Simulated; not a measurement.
# Run report: GaN, single-point calculation

- system: GaN (P6₃mc, 12 atoms in the cell)
- method: DFT PBE, scalar-relativistic, plane waves, PAW, no spin polarisation

The structure derives from a Materials Project entry. It belongs to a series of runs on one base structure; here: band edges sought over the zone. Figures and captions count atoms from 1; the log counts them from 0 in places.

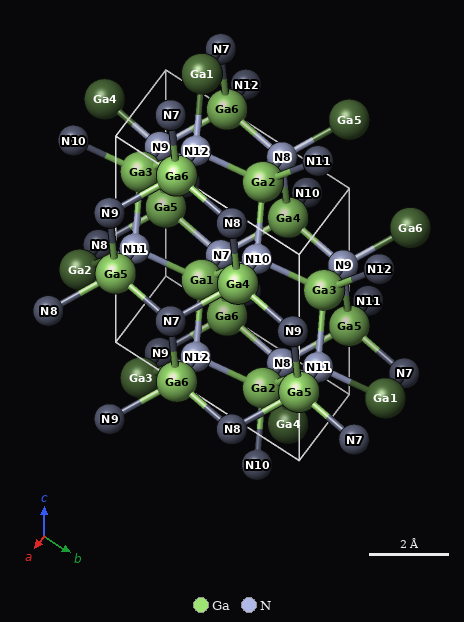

*The structure (ball-and-stick view of the cell of the calculation, seen slightly off an axis; neighbours outside the cell are drawn fainter; atoms are numbered from 1 in the order of the input). An atom can appear more than once, as a periodic image.*

### Input file
```yaml
crystal:
  lattice:
    - [0.0, 0.0, -5.2431684113]
    - [-4.8275562239, -2.7871908855, 0.0]
    - [-1.0e-10, 5.5743817708, 0.0]
  atoms:
    - { symbol: Ga, position: [0.5008651367, 0.3333333333, 0.3333333333] }
    - { symbol: Ga, position: [0.5008651367, 0.6666666667, 0.0] }
    - { symbol: Ga, position: [0.5008651367, 0.0, 0.6666666667] }
    - { symbol: Ga, position: [0.0008651367, 0.6666666667, 0.6666666667] }
    - { symbol: Ga, position: [0.0008651367, 0.0, 0.3333333333] }
    - { symbol: Ga, position: [0.0008651367, 0.3333333333, 0.0] }
    - { symbol: "N", position: [0.1241348633, 0.3333333333, 0.3333333333] }
    - { symbol: "N", position: [0.1241348633, 0.6666666667, 0.0] }
    - { symbol: "N", position: [0.1241348633, 0.0, 0.6666666667] }
    - { symbol: "N", position: [0.6241348633, 0.6666666667, 0.6666666667] }
    - { symbol: "N", position: [0.6241348633, 0.0, 0.3333333333] }
    - { symbol: "N", position: [0.6241348633, 0.3333333333, 0.0] }
basis:
  ecutwfc: 420
kpoints:
  mp_grid: { grid: [6, 6, 6] }
  band_path: { path: [VBM, CBM], npoints: 2 }
hamiltonian:
  xc: pbe
scf:
  occupations: { method: gaussian, width: 0.02 }
output:
  forces: true
  stress: true
  eigenvalues: true
checkpoint:
  read: start.run
  write: ck
  compress: false
  write_wavefunctions: false
  write_every: 100000
```

Hardware: 2 threads of Intel Xeon (Granite Rapids), 32 GiB of memory available, shared host.

Launched with:
```bash
dft run input.yaml --threads 2 --pin off --max-ram 5120MiB --backend cpu --events-out ev --progress --plain --runs-dir out
```

### The program's output
```
Engine: dft, x86_64-unknown-linux-gnu
Pseudopotentials: kind: paw
Pseudopotential: Ga, paw, valence charge 13, recommended cutoff 420 eV (normal), Ga.paw
Pseudopotential: N, paw, valence charge 5, recommended cutoff 420 eV (normal), N.paw
Functional definition: PBE
  parameter kappa = 0.804
  parameter beta = 0.06672455060314922
  exchange = pbe_x(kappa = kappa, mu = beta*pi^2/3)
  correlation = pbe_c(beta = beta)
Crystal: 12 atoms, lattice volume = 141.097 Å³
Basis set: ecut = 420 eV, 2777 PW (Γ), exchange–correlation on 72×80×80 points (8 copies of the dense FFT grid, shifted against one another)
Bands: 66, of which v1, the nominal top of the filled ones, is band 54 counted from 1 (53 counted from 0)
Symmetry: 36 space group operations
Space group: P63mc (ITA 186), of the structure as read, at distance tolerance 5.2e-5 Å
k-points: 28 of 216 (time reversal used)
Non-local potential: Ga, projectors of the file, l = 0: 2, l = 1: 2, l = 2: 3, l = 3: 1
Non-local potential: N, projectors of the file, l = 0: 2, l = 1: 2, l = 2: 1
PAW form: soft (Blöchl's): semilocal exchange-correlation on the pseudo side does not see the compensation charge
PAW one-centre angular grid: Ga, 590 points (default); XC on 64 Gauss nodes
PAW one-centre angular grid: N, 110 points (default); XC on 64 Gauss nodes
Initial density: read from a saved state, or passed on in memory by an earlier SCF of this step, an earlier step, the calling program or the single point that the run made first
Initial wavefunctions: pseudopotential atomic-orbital guess
Functional: x = pbe(κ = 0.804, μ = 0.2195149727645171), c = pbe(β = 0.06672455060314922)
iter 1 solved again at ethr=2.62e-8 eV; its pass at ethr=3.10e-3 eV (dr2=2.82e-5 eV) is discarded
SCF iter   1: F=—  HF=-25007.512366 eV  |F-HF|=—  |Δ(HF+E_count)|=         —  Δρ=3.06e-7  dr2=8.14e-11  ethr=2.62e-8  ⟨swp⟩=3.0  Hψ=11805  notcnv=0
eigensolver tolerance schedule: the retry pair's looser diagonalisation over-reported the residual by 347138.64 of it (diagonalisation noise at an unbounded share of the residual, at the tolerance the schedule requests for it); recorded, not acted on — ethr = c·dr2/N_el stays at c = 1.0e-1
preconditioner: auto → Resta (q_TF=auto, 2.609 Å⁻¹)  ε∞=4.9  [insulator: Δε(μ)=1.710 eV  Ē_g=16.382 eV  σ=0.020 eV  W_gap=1.00  n_scr=46 (ndim 8)  ℏωp=32.5 eV  f_vac=0.011  D(μ)=0.00/eV (n_scr^D=0)  ε∞_Penn≈4.9]
SCF iter   2: F=-25007.512366 eV  HF=-25007.512366 eV  |F-HF|=4.37e-11  |Δ(HF+E_count)|=   2.85e-9  Δρ=2.22e-7  dr2=5.19e-11  ethr=1.00e-12  ⟨swp⟩=6.4  Hψ=6427  notcnv=0
SCF 1 converged in 2 iterations: F = -25007.512366 eV  dr2 = 5.19e-11
  greatest PAW one-centre occupation: 0.995 electrons in one spin orbital (limit 2), on the Ga atom at site 5 (counted from 0), in its partial waves of l = 2
NSCF: frozen V_eff on 28 k-points
NSCF: frozen V_eff on 28 k-points
NSCF: frozen V_eff on 28 k-points
NSCF: frozen V_eff on 4 k-points
NSCF: frozen V_eff on 3 k-points
NSCF: frozen V_eff on 3 k-points
NSCF: frozen V_eff on 3 k-points
NSCF: frozen V_eff on 3 k-points
NSCF: frozen V_eff on 3 k-points
NSCF: frozen V_eff on 3 k-points
SCF converged after 2 iterations
Free energy (F): -25007.512366 eV
Harris-Foulkes:  -25007.512366 eV  (|F-HF|=4.37e-11)
Internal energy: -25007.512366 eV  (E = F + TS)
E sigma→0 (E₀):  -25007.512366 eV
Fermi energy:    10.116236 eV
--- Per-component energies (eV) ---
  E_band       = -72.289831
  E_kinetic    = 1476.551520
  E_local      = -11848.999808  (includes V_loc(G=0)·N_el)
  E_nonlocal   = 2846.015259
  E_hartree    = 5440.965283
  E_xc         = -770.411514
  E_vxc        = -801.679340  (∫ρ·V_xc dr)
  E_paw        = -12722.862372  (= ΣΔE_a)
  E_vpaw       = -2626.107953  (= ΣTr[D̂ρ^β])
  E_aug_tail   = 0.000471  (compensation charges beyond the density's cutoff)
  E_ewald      = -9428.771207
  E_smearing   = -0.000000  (= −TS)
  E_closure    = 0.000000  (closes the sum)
  Σ components = -25007.512366   (vs F -25007.512366, Δ=0.00e0)
--- Forces (eV/Å), atoms counted from 1 ---
  atom   1  Ga     0.00000000    -0.00000000     0.00010181
  atom   2  Ga     0.00000000    -0.00000000     0.00010181
  atom   3  Ga     0.00000000     0.00000000     0.00010181
  atom   4  Ga    -0.00000000     0.00000000     0.00010181
  atom   5  Ga    -0.00000000     0.00000000     0.00010181
  atom   6  Ga    -0.00000000     0.00000000     0.00010181
  atom   7  N     -0.00000000     0.00000000    -0.00010141
  atom   8  N     -0.00000000     0.00000000    -0.00010141
  atom   9  N     -0.00000000     0.00000000    -0.00010141
  atom  10  N      0.00000000    -0.00000000    -0.00010141
  atom  11  N      0.00000000    -0.00000000    -0.00010141
  atom  12  N      0.00000000    -0.00000000    -0.00010141
  max |Σ_I F_I| component: 2.38e-6 eV/Å
--- Stress (GPa, compression-positive) ---
        0.005623       0.000000       0.000000
        0.000000       0.005623      -0.000000
        0.000000      -0.000000       0.003538
  P = ⅓ Tr σ = 0.0049 GPa (0.049 kbar)
--- Band table (eV; the first three rows and the last of 28) ---
  k-point 0: bands = ["-6.4723", "-5.6707", "-5.5630", "-5.5630", "-5.5630", "-5.5630", "-4.2031", "-4.1893", "-4.1893", "-4.1891", "-4.1891", "-4.1339", "-4.1339", "-4.0011", "-4.0011", "-4.0011", "-4.0011", "-3.9881", "-3.9881", "-3.9737", "-3.9737", "-3.9737", "-3.9737", "-3.9608", "-3.9608", "-3.9310", "-3.9310", "-3.8891", "-3.8891", "-3.8714", "-3.8714", "-2.6169", "-2.1929", "-2.1929", "-2.1929", "-2.1929", "2.4006", "4.0086", "4.0086", "4.0086", "4.0086", "4.1774", "4.1774", "6.3924", "6.3924", "6.3924", "6.3924", "6.6378", "6.6378", "8.2653", "8.2653", "9.2248", "9.2610", "9.2610", "10.9714", "13.3283", "14.4431", "14.4431", "16.7964", "16.7964", "16.7964", "16.7964", "17.5589", "17.5589", "18.2815", "18.9262"]
  k-point 1: bands = ["-6.3881", "-5.6506", "-5.6162", "-5.6080", "-5.5393", "-5.5393", "-4.1946", "-4.1808", "-4.1791", "-4.1771", "-4.1575", "-4.1250", "-4.1161", "-4.0573", "-4.0402", "-3.9993", "-3.9958", "-3.9916", "-3.9899", "-3.9814", "-3.9712", "-3.9674", "-3.9641", "-3.9633", "-3.9618", "-3.9140", "-3.9132", "-3.8849", "-3.8848", "-3.8800", "-3.8694", "-2.6090", "-2.5543", "-2.4547", "-2.0776", "-1.9824", "2.5279", "3.4456", "3.7078", "4.0341", "4.1780", "4.8141", "4.9222", "5.6928", "5.9017", "6.8422", "6.9440", "7.0452", "7.0662", "7.6329", "8.0219", "8.5008", "9.1378", "9.1656", "11.7162", "13.8908", "14.6633", "14.7036", "16.1103", "16.1487", "16.5265", "16.9826", "17.1682", "17.3750", "18.0818", "18.3271"]
  k-point 2: bands = ["-6.1700", "-5.7236", "-5.6560", "-5.6052", "-5.5396", "-5.5319", "-4.1640", "-4.1614", "-4.1530", "-4.1528", "-4.1101", "-4.0989", "-4.0903", "-4.0822", "-4.0277", "-4.0221", "-4.0155", "-4.0050", "-3.9970", "-3.9942", "-3.9825", "-3.9599", "-3.9592", "-3.9539", "-3.9520", "-3.9127", "-3.9096", "-3.8896", "-3.8806", "-3.8619", "-3.8586", "-3.1970", "-2.6470", "-2.3818", "-2.1335", "-1.9690", "2.8877", "3.0745", "3.6255", "4.1208", "4.6147", "5.1009", "5.2485", "5.9160", "6.1511", "6.4024", "6.9196", "7.0855", "7.5832", "7.7573", "7.7759", "7.8514", "8.8323", "8.8653", "12.8492", "14.9724", "15.0106", "15.0214", "15.1360", "15.1864", "15.4110", "16.7095", "16.7748", "17.3338", "17.4022", "17.5443"]
  k-point 27: bands = ["-5.6209", "-5.6209", "-5.6209", "-5.6209", "-5.6209", "-5.6209", "-4.1303", "-4.1303", "-4.1303", "-4.1303", "-4.1303", "-4.1303", "-4.0571", "-4.0571", "-4.0571", "-4.0571", "-4.0571", "-4.0571", "-3.9625", "-3.9625", "-3.9625", "-3.9625", "-3.9625", "-3.9625", "-3.8931", "-3.8931", "-3.8931", "-3.8931", "-3.8931", "-3.8931", "-3.0031", "-3.0031", "-3.0031", "-3.0031", "-3.0031", "-3.0031", "3.8928", "3.8928", "3.8928", "3.8928", "3.8928", "3.8928", "7.2480", "7.2480", "7.2480", "7.2480", "7.2480", "7.2480", "7.6963", "7.6963", "7.6963", "7.6963", "7.6963", "7.6963", "14.0288", "14.0288", "14.0288", "14.0288", "14.0288", "14.0288", "16.8517", "16.8517", "16.8517", "16.8517", "16.8517", "16.8517"]
```

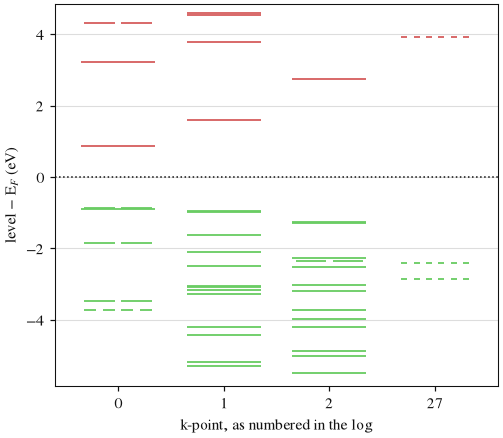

*Kohn–Sham levels near the Fermi level (dotted) at the few k-points that the log prints; levels within 0.02 eV of each other stand side by side.*

Among these points the highest filled and lowest empty levels are 1.71 eV apart, which is the gap on the mesh.

### Key numbers

| quantity | value |
| --- | --- |
| outcome | converged |
| space group (tolerance 0.01 Å) | P6₃mc (186) |
| electrons treated | 108 |
| free energy | −25007.5124 eV |
| Fermi energy | 10.116 eV |
| gap on the k-point mesh | 1.71 eV |
| gap on the band path | 1.71 eV |
| pressure | 0.00 GPa |
| largest force (length of the vector) | under 0.001 eV/Å |
| wall time | 14 s (CPU time 27 s) |
| peak memory | 0.56 GiB |
